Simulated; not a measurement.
# TlCl (Pm-3m): converging a phonon calculation, part 2 of 4

Wanted: convergence of the phonons of TlCl (Pm-3m) against cost.

DFT LDA, scalar-relativistic, plane waves, PAW; PAW set soft_1.

So far, highest frequency on the path or at a solved wavevector (cm⁻¹): 177 in steps 3, 4 and 6. The relaxed cell has a = 3.694 Å (conventional setting).

The database entry behind the starting cell differs from later determinations by our own check (0.1 to 0.3 % short, probably kX units), so it need not match the best structure at ambient conditions.

### 7. The series together

Times are for 4 threads of Arm Neoverse V2, shared host. The series side by side:

```
no.  q mesh    k-mesh  mean frequency (cm⁻¹)  zero-point energy per atom (meV)  lowest frequency on the path (cm⁻¹)    time  memory (GiB)
  1   2×2×2  12×12×12                   77.7                             14.46                                    0    38 s          0.75
  2   3×3×3  12×12×12                   77.8                             14.47                                    0    89 s           1.5
  3   6×6×6  12×12×12                   77.9                             14.48                                    0  10 min           2.5
```

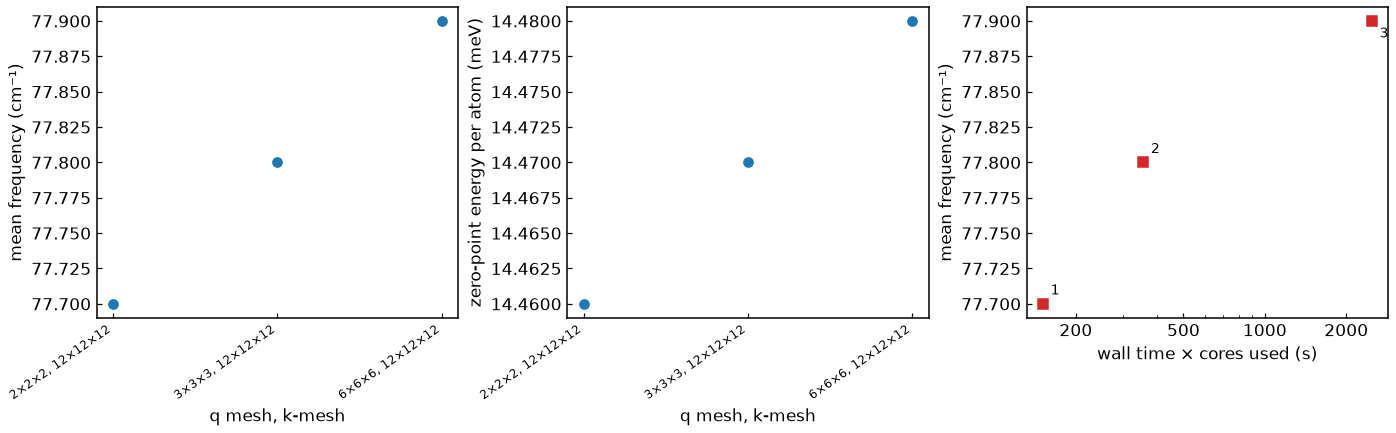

The series as plots; the last panel sets the first result against cost, with the runs numbered as in the table.

The phonon density of states has structure finer than the step of the table below, so its rows give means over 10 cm⁻¹, whole bins alone (the curve runs from 1 to 177 cm⁻¹). Peaks (cm⁻¹: height): 2×2×2, 12×12×12 21.0: 0.102, 43.0: 0.0893, 55.0: 0.0648, 105.0: 0.104, 133.0: 0.0377; 3×3×3, 12×12×12 21.0: 0.102, 41.0: 0.0869, 49.0: 0.0706, 59.0: 0.0597, 91.0: 0.101, 133.0: 0.0448, 169.0: 0.0334; 6×6×6, 12×12×12 21.0: 0.103, 43.0: 0.0797, 59.0: 0.0702, 91.0: 0.0983, 133.0: 0.0462.

The runs together. The phonon density of states by wavenumber; means over each step; values in 1/cm⁻¹/cell:

```
wavenumber (cm⁻¹)  2×2×2, 12×12×12  3×3×3, 12×12×12  6×6×6, 12×12×12
               10          0.00341          0.00455          0.00358
               20           0.0660           0.0652           0.0642
               30           0.0568           0.0570           0.0582
               40           0.0692           0.0673           0.0669
               50           0.0548           0.0516           0.0551
               60           0.0395           0.0439           0.0450
               70           0.0127           0.0145           0.0110
               80          0.00722           0.0117           0.0117
               90           0.0332           0.0613           0.0576
              100           0.0777           0.0529           0.0511
              110           0.0549           0.0362           0.0380
              120           0.0254           0.0251           0.0264
              130           0.0311           0.0328           0.0355
              140           0.0245           0.0258           0.0282
              150           0.0155           0.0158           0.0169
              160           0.0160           0.0139           0.0161
              170           0.0116           0.0195           0.0140
```

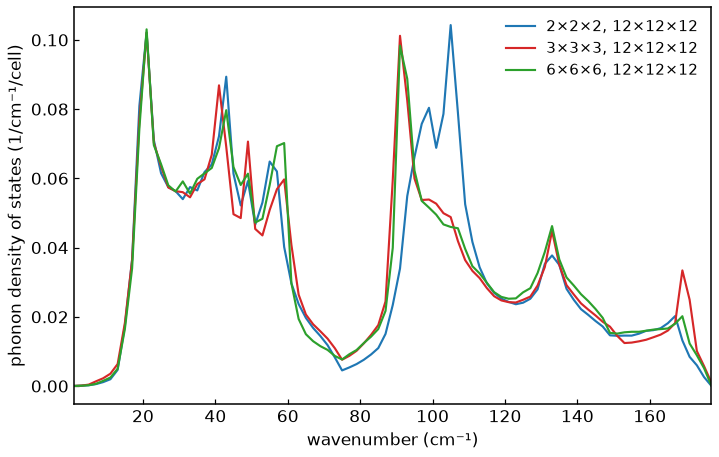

Phonon density of states, plotted against wavenumber.

The runs together, line C_V. The C_V by temperature; values in J/mol-atom/K:

```
temperature (K)  2×2×2, 12×12×12  3×3×3, 12×12×12  6×6×6, 12×12×12
              0                0                0                0
             50             16.5             16.6             16.5
            100             22.0             22.0             22.0
            150             23.5             23.5             23.5
            200             24.1             24.1             24.1
            250             24.4             24.4             24.4
            300             24.6             24.6             24.6
            350             24.7             24.7             24.7
            400             24.7             24.7             24.7
            450             24.8             24.8             24.8
            500             24.8             24.8             24.8
            550             24.8             24.8             24.8
            600             24.8             24.8             24.8
            650             24.9             24.9             24.9
            700             24.9             24.9             24.9
            750             24.9             24.9             24.9
            800             24.9             24.9             24.9
            850             24.9             24.9             24.9
            900             24.9             24.9             24.9
            950             24.9             24.9             24.9
           1000             24.9             24.9             24.9
```

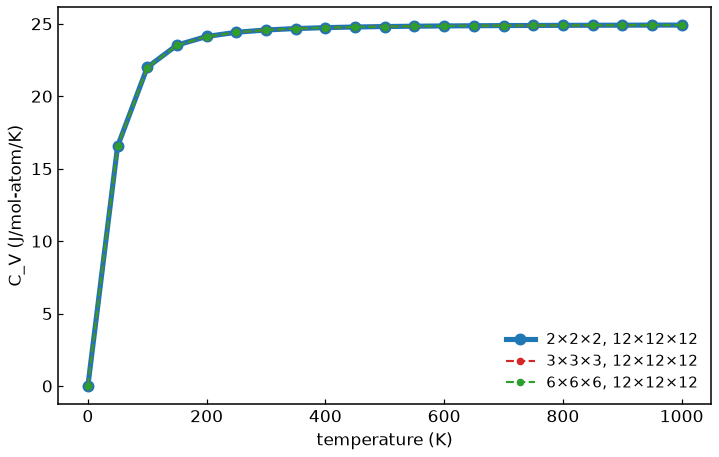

C_V, plotted against temperature.

### 8. Another k mesh, k-mesh 4×4×4, q mesh 2×2×2

The k mesh is changed to 4×4×4 on a small fixed q mesh, to find the coarsest that serves.

File input.yaml:

```yaml
crystal:
  lattice:
    - [3.6939285302, 0.0, 0.0]
    - [0.0, 3.6939285302, 0.0]
    - [0.0, 0.0, 3.6939285302]
  atoms:
    - { symbol: Tl, position: [0.0, 0.0, 0.0] }
    - { symbol: Cl, position: [0.5, 0.5, 0.5] }
kpoints:
  mp_grid: { grid: [4, 4, 4] }
hamiltonian:
  xc: lda
  pseudopotentials: { kind: paw, paw: { folder: soft_1 }, xc_functional: pbe }
scf:
  occupations: { method: fixed }
output:
  eigenvalues: true
phonons:
  method: dfpt
  dielectric: true
  rigid_motions: translations
  qmesh: [2, 2, 2]
  temperatures: { t_max: 1000, t_step: 50 }
  qpath:
    path:
      - [[0.0, 0.0, 0.0], [0.0, 0.5, 0.0], [0.5, 0.5, 0.0], [0.0, 0.0, 0.0], [0.5, 0.5, 0.5], [0.0, 0.5, 0.0]]
      - [[0.5, 0.5, 0.5], [0.5, 0.5, 0.0]]
    npoints: 10
```

Launch:

```
$ dft run input.yaml --threads 4 --pin off --max-ram 10240MiB --backend cpu --events-out ev --progress --plain --runs-dir out
```

Numbers of over 12 decimals in the logs are rounded to 6 here.

Log:

```text
[...]
Crystal: 2 atoms, lattice volume = 50.404 Å³
Basis set: ecut = 420 eV, 1021 PW (Γ), exchange–correlation on 50×50×50 points (8 copies of the dense FFT grid, shifted against one another)
Bands: 14, of which v1, the nominal top of the filled ones, is band 10 counted from 1 (9 counted from 0)
Symmetry: 48 space group operations
k-points: 18 of 64 (irreducible under 8 space group operations, time reversal used)
[...]
SCF iter   1: F=—  HF=-12194.705983 eV  |F-HF|=—  |Δ(HF+E_count)|=         —  Δρ=4.40e-2  dr2=1.88e0  ethr=3.10e-3  ⟨swp⟩=4.3  Hψ=1206  notcnv=0  defer=28
[...]
SCF iter   8: F=-12194.049602 eV  HF=-12194.049602 eV  |F-HF|=7.28e-12  |Δ(HF+E_count)|=  1.38e-10  Δρ=1.29e-7  dr2=7.16e-12  ethr=1.00e-12  ⟨swp⟩=9.4  Hψ=1769  notcnv=0
SCF 1 converged in 8 iterations: F = -12194.049602 eV  dr2 = 7.16e-12
[...]
DFPT response loops at Γ: preconditioner auto → none (the input reference at scf.mixing.eps_inf says where Resta's filter doesn't serve); β = 0.50; Broyden in place of MSR1
── the response to a field inside a basis, on 8×8×8 k-points: an SCF that follows is theirs, and a resumed run solves both again ──
Bands: 11, of which v1, the nominal top of the filled ones, is band 10 counted from 1 (9 counted from 0)
k-points: 20
[...]
Eigensolver: Dense (20 Hₖ)
SCF iter   1: F=—  HF=-12194.062477 eV  |F-HF|=—  |Δ(HF+E_count)|=         —  Δρ=4.41e-4  dr2=1.93e-4  ethr=1.00e-1
[...]
SCF iter   4: F=-12194.062417 eV  HF=-12194.062417 eV  |F-HF|=3.39e-8  |Δ(HF+E_count)|=   5.80e-8  Δρ=1.13e-5  dr2=5.71e-8  ethr=7.32e-9
SCF 1 converged in 4 iterations: F = -12194.062417 eV  dr2 = 5.71e-8
[...]
WARN: field response: ε∞ stands inside a basis, on 8×8×8 points; the force constants stand on the 4×4×4 k-mesh, whose period is 8.30 times the interband length at k = (0.0000, 0.0000, -0.5000), direct gap 1.568 eV, under 14: take them and everything formed from them as unconverged, and compare with a denser kpoints.mp_grid
[...]
SCF converged after 8 iterations
Free energy (F): -12194.049602 eV
[...]
Internal energy: -12194.049602 eV  (E = F + TS)
E sigma→0 (E₀):  -12194.049602 eV
Fermi energy:    6.635555 eV
[...]
--- Band table (eV; the first three rows and the last of 18) ---
  k-point 0: bands = [... 6 lower, 1.6228, 4.5659, 4.5659, 4.5659, 13.9109, 13.9109, 14.7041, 14.7041]
  k-point 1: bands = [... 6 lower, 0.8991, 4.8429, 4.8429, 5.2648, 10.9424, 13.8026, 13.8026, 14.2221]
  k-point 2: bands = [... 6 lower, 0.3051, 5.1472, 5.1472, 6.6356, 8.2034, 12.9647, 12.9647, 14.6745]
  k-point 17: bands = [... 6 lower, 4.0476, 4.0476, 4.0476, 4.4164, 8.4812, 8.4812, 8.4812, 19.8617]
--- Phonons (Γ-DFPT): 2 representative perturbations + reference, on 18 of 64 k-points (Σ response iterations 6) ---
  k mesh reduced under 8 symmetry operations, with k and −k counted as one. Each operation leaves every solved perturbation unchanged. A smaller set is not considered because the run solves the response to a homogeneous field
  ASR residual: 1.220e-4 → 0.000e0 eV/Å²; symmetrization residual: 5.739e-7 eV/Å²
  ASR residual per site (eV/Å²): 1.22e-4 3.34e-5
  Γ frequencies (cm⁻¹): 0.00 0.00 0.00 57.55 57.55 57.55
  ε∞ (high-frequency dielectric tensor):
        6.330464    -0.000000     0.000000
       -0.000000     6.330464     0.000000
        0.000000     0.000000     6.330464
  ε⁰ (static dielectric tensor: ions relaxed, cell fixed):
       52.355296     0.000000    -0.000000
        0.000000    52.355296     0.000000
       -0.000000     0.000000    52.355296
  ε⁰ − ε∞ (ionic part):
       46.024831     0.000000    -0.000000
        0.000000    46.024831     0.000000
       -0.000000     0.000000    46.024831
  softest optical mode at Γ: 57.55 cm⁻¹; the repairs (sum rule, projections) moved no ω² at Γ by more than (0.53 cm⁻¹)²
  Born effective charges Z* (e; rows j = field, columns β = displacement):
    site 0:
         2.17178   -0.00000    0.00000
         0.00000    2.17178   -0.00000
         0.00000    0.00000    2.17178
    site 1:
        -2.17178    0.00000    0.00000
        -0.00000   -2.17178    0.00000
         0.00000   -0.00000   -2.17178
  Z* charge neutrality: 1.275e-3 e pre-enforcement
  solved inside a basis spanned on kpoints, on 8×8×8 k-points transformed towards the longest dipole: ε∞ is read to err by 2.2e-2, Z* by 1.6e-2 e (field_mesh: kpoints solves on kpoints); Z* is corrected for what the basis lacks
  optical modes at Γ without the LO–TO term, one row a degenerate level:
      ω (cm⁻¹)  modes    IR ((D/Å)²/amu)
         57.55      3            10.8059
  optical modes at Γ + LO–TO along q̂ = [1.0000, 0.0000, 0.0000]:
      ω (cm⁻¹)  modes    IR ((D/Å)²/amu)
         57.55      2             7.2040
        165.49      1             3.6020
  optical modes at Γ + LO–TO along q̂ = [0.0000, 1.0000, 0.0000]:
      ω (cm⁻¹)  modes    IR ((D/Å)²/amu)
         57.55      2             7.2040
        165.49      1             3.6020
  optical modes at Γ + LO–TO along q̂ = [0.0000, 0.0000, 1.0000]:
      ω (cm⁻¹)  modes    IR ((D/Å)²/amu)
         57.55      2             7.2040
        165.49      1             3.6020
--- Phonons (arbitrary-q DFPT): 4 irreducible q on the 2×2×2 mesh ---
[...]
interpolated dispersion: 63 rows × 6 modes
[...]
```

Elapsed: 8 s, on 4 threads of Arm Neoverse V2, shared host; peak memory 0.33 GiB; 28 s of CPU time.

The run finished; it serves as a test, and its numbers are not taken as the result.

### 9. Another k mesh, k-mesh 6×6×6, q mesh 2×2×2

The k mesh is changed to 6×6×6 on a small fixed q mesh, to find the coarsest that serves.

Changes to input.yaml since step 8:

```diff
@@ -9,3 +9,3 @@
 kpoints:
-  mp_grid: { grid: [4, 4, 4] }
+  mp_grid: { grid: [6, 6, 6] }
 hamiltonian:
```

Log:

```text
[...]
Crystal: 2 atoms, lattice volume = 50.404 Å³
Basis set: ecut = 420 eV, 1021 PW (Γ), exchange–correlation on 50×50×50 points (8 copies of the dense FFT grid, shifted against one another)
Bands: 14, of which v1, the nominal top of the filled ones, is band 10 counted from 1 (9 counted from 0)
Symmetry: 48 space group operations
k-points: 40 of 216 (irreducible under 8 space group operations, time reversal used)
[...]
SCF iter   1: F=—  HF=-12194.735185 eV  |F-HF|=—  |Δ(HF+E_count)|=         —  Δρ=4.47e-2  dr2=1.96e0  ethr=3.10e-3  ⟨swp⟩=4.1  Hψ=2694  notcnv=0  defer=56
[...]
SCF iter   8: F=-12194.062627 eV  HF=-12194.062627 eV  |F-HF|=1.82e-11  |Δ(HF+E_count)|=  6.91e-10  Δρ=1.82e-7  dr2=3.00e-11  ethr=1.00e-12  ⟨swp⟩=9.6  Hψ=4111  notcnv=0
SCF 1 converged in 8 iterations: F = -12194.062627 eV  dr2 = 3.00e-11
[...]
Bands: 11, of which v1, the nominal top of the filled ones, is band 10 counted from 1 (9 counted from 0)
k-points: 20
[...]
Eigensolver: Dense (20 Hₖ)
SCF iter   1: F=—  HF=-12194.062486 eV  |F-HF|=—  |Δ(HF+E_count)|=         —  Δρ=8.05e-5  dr2=1.59e-6  ethr=1.00e-1
[...]
SCF iter   3: F=-12194.062486 eV  HF=-12194.062486 eV  |F-HF|=1.45e-8  |Δ(HF+E_count)|=   3.17e-8  Δρ=2.04e-5  dr2=5.03e-8  ethr=1.19e-9
SCF 1 converged in 3 iterations: F = -12194.062486 eV  dr2 = 5.03e-8
[...]
SCF converged after 8 iterations
Free energy (F): -12194.062627 eV
[...]
Internal energy: -12194.062627 eV  (E = F + TS)
E sigma→0 (E₀):  -12194.062627 eV
Fermi energy:    6.627292 eV
[...]
--- Band table (eV; the first three rows and the last of 40) ---
  k-point 0: bands = [... 6 lower, 1.6230, 4.5540, 4.5540, 4.5540, 13.9079, 13.9079, 14.7034, 14.7034]
  k-point 1: bands = [... 6 lower, 1.2385, 4.6894, 4.6894, 4.8857, 12.2034, 14.0522, 14.2438, 14.2438]
  k-point 2: bands = [... 6 lower, 0.5881, 4.9783, 4.9783, 5.7365, 9.7296, 13.3768, 13.3768, 14.4179]
  k-point 39: bands = [... 6 lower, 4.0364, 4.0364, 4.0364, 4.4195, 8.4819, 8.4819, 8.4819, 19.8560]
[...]
ASR residual: 3.097e-5 → 0.000e0 eV/Å²; symmetrization residual: 2.980e-6 eV/Å²
  ASR residual per site (eV/Å²): 3.10e-5 2.04e-6
  Γ frequencies (cm⁻¹): 0.00 0.00 0.00 63.50 63.50 63.50
  ε∞ (high-frequency dielectric tensor):
        6.330419     0.000000     0.000000
        0.000000     6.330419     0.000000
        0.000000     0.000000     6.330419
  ε⁰ (static dielectric tensor: ions relaxed, cell fixed):
       44.127173     0.000000    -0.000000
        0.000000    44.127173    -0.000000
       -0.000000    -0.000000    44.127173
  ε⁰ − ε∞ (ionic part):
       37.796755     0.000000    -0.000000
        0.000000    37.796755    -0.000000
       -0.000000    -0.000000    37.796755
[...]
Born effective charges Z* (e; rows j = field, columns β = displacement):
    site 0:
         2.17185    0.00000    0.00000
         0.00000    2.17185    0.00000
         0.00000   -0.00000    2.17185
    site 1:
        -2.17185   -0.00000    0.00000
        -0.00000   -2.17185    0.00000
         0.00000    0.00000   -2.17185
  Z* charge neutrality: 1.279e-3 e pre-enforcement
[...]
optical modes at Γ without the LO–TO term, one row a degenerate level:
      ω (cm⁻¹)  modes    IR ((D/Å)²/amu)
         63.50      3            10.8066
  optical modes at Γ + LO–TO along q̂ = [1.0000, 0.0000, 0.0000]:
      ω (cm⁻¹)  modes    IR ((D/Å)²/amu)
         63.50      2             7.2044
        167.66      1             3.6022
  optical modes at Γ + LO–TO along q̂ = [0.0000, 1.0000, 0.0000]:
      ω (cm⁻¹)  modes    IR ((D/Å)²/amu)
         63.50      2             7.2044
        167.66      1             3.6022
  optical modes at Γ + LO–TO along q̂ = [0.0000, 0.0000, 1.0000]:
      ω (cm⁻¹)  modes    IR ((D/Å)²/amu)
         63.50      2             7.2044
        167.66      1             3.6022
--- Phonons (arbitrary-q DFPT): 4 irreducible q on the 2×2×2 mesh ---
[...]
interpolated dispersion: 63 rows × 6 modes
[...]
```

Elapsed: 12 s, on 4 threads; peak memory 0.38 GiB; 45 s of CPU time.

The run finished; it serves as a test, and its numbers are not taken as the result.

### 10. Another k mesh, k-mesh 8×8×8, q mesh 2×2×2

The k mesh is changed to 8×8×8 on a small fixed q mesh, to find the coarsest that serves.

Changes to input.yaml since step 9:

```diff
@@ -9,3 +9,3 @@
 kpoints:
-  mp_grid: { grid: [6, 6, 6] }
+  mp_grid: { grid: [8, 8, 8] }
 hamiltonian:
```

Log:

```text
[...]
Crystal: 2 atoms, lattice volume = 50.404 Å³
Basis set: ecut = 420 eV, 1021 PW (Γ), exchange–correlation on 50×50×50 points (8 copies of the dense FFT grid, shifted against one another)
Bands: 14, of which v1, the nominal top of the filled ones, is band 10 counted from 1 (9 counted from 0)
Symmetry: 48 space group operations
k-points: 75 of 512 (irreducible under 8 space group operations, time reversal used)
[...]
optical modes at Γ + LO–TO along q̂ = [0.0000, 1.0000, 0.0000]:
      ω (cm⁻¹)  modes    IR ((D/Å)²/amu)
         64.04      2             7.2032
        167.86      1             3.6016
  optical modes at Γ + LO–TO along q̂ = [0.0000, 0.0000, 1.0000]:
      ω (cm⁻¹)  modes    IR ((D/Å)²/amu)
         64.04      2             7.2032
        167.86      1             3.6016
--- Phonons (arbitrary-q DFPT): 4 irreducible q on the 2×2×2 mesh ---
[...]
interpolated dispersion: 63 rows × 6 modes
[...]
[key lines of the parts left out:]
SCF converged after 8 iterations
Free energy (F): -12194.063455 eV
Fermi energy:    6.626605 eV
```

Wall time 20 s (4 threads); peak memory 0.46 GiB; 76 s of CPU time.

The highest optical mode at the zone centre (no LO-TO term) is 64.0 cm⁻¹, -0.1 cm⁻¹ against the base run.

The log warns of the k mesh: “the force constants stand on the 8×8×8 k-mesh, whose period is 10.37 times the interband length at k = (0.0000, 0.0000, -0.5000), direct gap 1.576 eV, under 14: take them and everything formed from them as unconverged”.

### 11. Another k mesh, q mesh 2×2×2

The k mesh is changed to 12×12×12 on a small fixed q mesh, to find the coarsest that serves.

Changes to input.yaml since step 10:

```diff
@@ -9,3 +9,3 @@
 kpoints:
-  mp_grid: { grid: [8, 8, 8] }
+  mp_grid: { grid: [12, 12, 12] }
 hamiltonian:
```

Log:

```text
[...]
Crystal: 2 atoms, lattice volume = 50.404 Å³
Basis set: ecut = 420 eV, 1021 PW (Γ), exchange–correlation on 50×50×50 points (8 copies of the dense FFT grid, shifted against one another)
Bands: 14, of which v1, the nominal top of the filled ones, is band 10 counted from 1 (9 counted from 0)
Symmetry: 48 space group operations
k-points: 196 of 1728 (irreducible under 8 space group operations, time reversal used)
[...]
optical modes at Γ + LO–TO along q̂ = [0.0000, 1.0000, 0.0000]:
      ω (cm⁻¹)  modes    IR ((D/Å)²/amu)
         64.13      2             7.2069
        167.93      1             3.6034
  optical modes at Γ + LO–TO along q̂ = [0.0000, 0.0000, 1.0000]:
      ω (cm⁻¹)  modes    IR ((D/Å)²/amu)
         64.13      2             7.2069
        167.93      1             3.6034
--- Phonons (arbitrary-q DFPT): 4 irreducible q on the 2×2×2 mesh ---
[...]
interpolated dispersion: 63 rows × 6 modes
[...]
[key lines of the parts left out:]
SCF converged after 8 iterations
Free energy (F): -12194.063582 eV
Fermi energy:    6.626473 eV
```

Wall time 47 s (4 threads); peak memory 0.84 GiB.

Frequencies (cm⁻¹) solved at each irreducible wavevector; negative means imaginary. Frequencies by wavevector, by row:

```
q in reciprocal lattice units  star  mode 1  mode 2  mode 3  mode 4  mode 5  mode 6
                        0 0 0     1       0       0       0    64.1    64.1    64.1
                     0 0 -0.5     3    20.8    20.8    74.4   104.7   104.7   176.6
                  0 -0.5 -0.5     3    12.9    42.7    42.7    86.1    98.7    98.7
               -0.5 -0.5 -0.5     1    48.2    48.2    48.2   149.1   149.1   149.1
```

The highest optical mode at the zone centre (no LO-TO term) is 64.1 cm⁻¹, +0.0 cm⁻¹ against the base run.

The log warns of the k mesh: “the force constants stand on the 12×12×12 k-mesh, whose period is 12.96 times the interband length at k = (0.0000, 0.0000, -0.5000), direct gap 1.576 eV, under 14: take them and everything formed from them as unconverged”.

### 12. Another k mesh, k-mesh 18×18×18, q mesh 2×2×2

The k mesh is changed to 18×18×18 on a small fixed q mesh, to find the coarsest that serves.

Changes to input.yaml since step 11:

```diff
@@ -9,3 +9,3 @@
 kpoints:
-  mp_grid: { grid: [12, 12, 12] }
+  mp_grid: { grid: [18, 18, 18] }
 hamiltonian:
```

Log:

```text
[...]
Crystal: 2 atoms, lattice volume = 50.404 Å³
Basis set: ecut = 420 eV, 1021 PW (Γ), exchange–correlation on 50×50×50 points (8 copies of the dense FFT grid, shifted against one another)
Bands: 14, of which v1, the nominal top of the filled ones, is band 10 counted from 1 (9 counted from 0)
Symmetry: 48 space group operations
k-points: 550 of 5832 (irreducible under 8 space group operations, time reversal used)
[...]
optical modes at Γ + LO–TO along q̂ = [0.0000, 1.0000, 0.0000]:
      ω (cm⁻¹)  modes    IR ((D/Å)²/amu)
         64.13      2             7.2031
        167.87      1             3.6016
  optical modes at Γ + LO–TO along q̂ = [0.0000, 0.0000, 1.0000]:
      ω (cm⁻¹)  modes    IR ((D/Å)²/amu)
         64.13      2             7.2031
        167.87      1             3.6016
--- Phonons (arbitrary-q DFPT): 4 irreducible q on the 2×2×2 mesh ---
[...]
interpolated dispersion: 63 rows × 6 modes
[...]
[key lines of the parts left out:]
SCF converged after 8 iterations
Free energy (F): -12194.063587 eV
Fermi energy:    6.626463 eV
```

Elapsed: 2.2 min, on 4 threads; peak memory 1.9 GiB.

The highest optical mode at the zone centre (no LO-TO term) is 64.1 cm⁻¹, +0.0 cm⁻¹ against the base run.

[end of part 2 of 4]

[Logs are printed without paths, hosts, clocks, repeated set-up lines and the standing remarks that a program may print on its own settings, such as how far it seeks lower states.]

[Hosts, paths, dates, database ids (printed as entryN), source tags and the programs' standing remarks are cut or masked in the printed files.]
